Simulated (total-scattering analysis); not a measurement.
# Neighbours and bond angles in liquid Pd

Liquid Pd at 2410 K, in a periodic box of 500 atoms; classical molecular dynamics, EAM universal-3 functions (Foiles, Baskes and Daw, Phys. Rev. B 33, 7983 (1986)). The density is 10.34 g/cm³. All curves are averages over 5.2 ps.

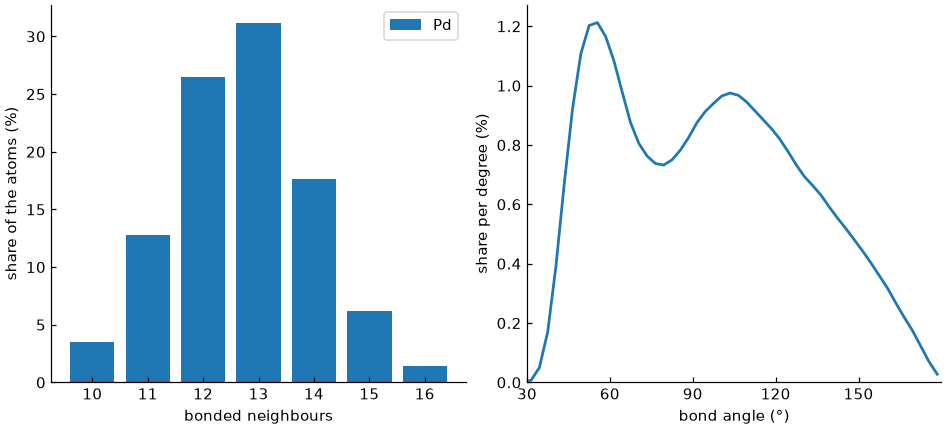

Two atoms count as bonded up to 3.78 Å for Pd–Pd, the first minimum of their pair function. 31 % of the Pd atoms have 13 neighbours (12.71 on average). The angles between two bonds at an atom cluster around 55° and 104°. An angle near 60° belongs to three atoms that are all neighbours of one another, as in dense packings.

Unless a measurement is named, the values are calculated.

Measured cost: 9.5 s on 1 thread of AMD EPYC 9R45 (Zen 5), shared host (LAMMPS, dynamics of 29001 steps in all, Pd, 500 atoms).
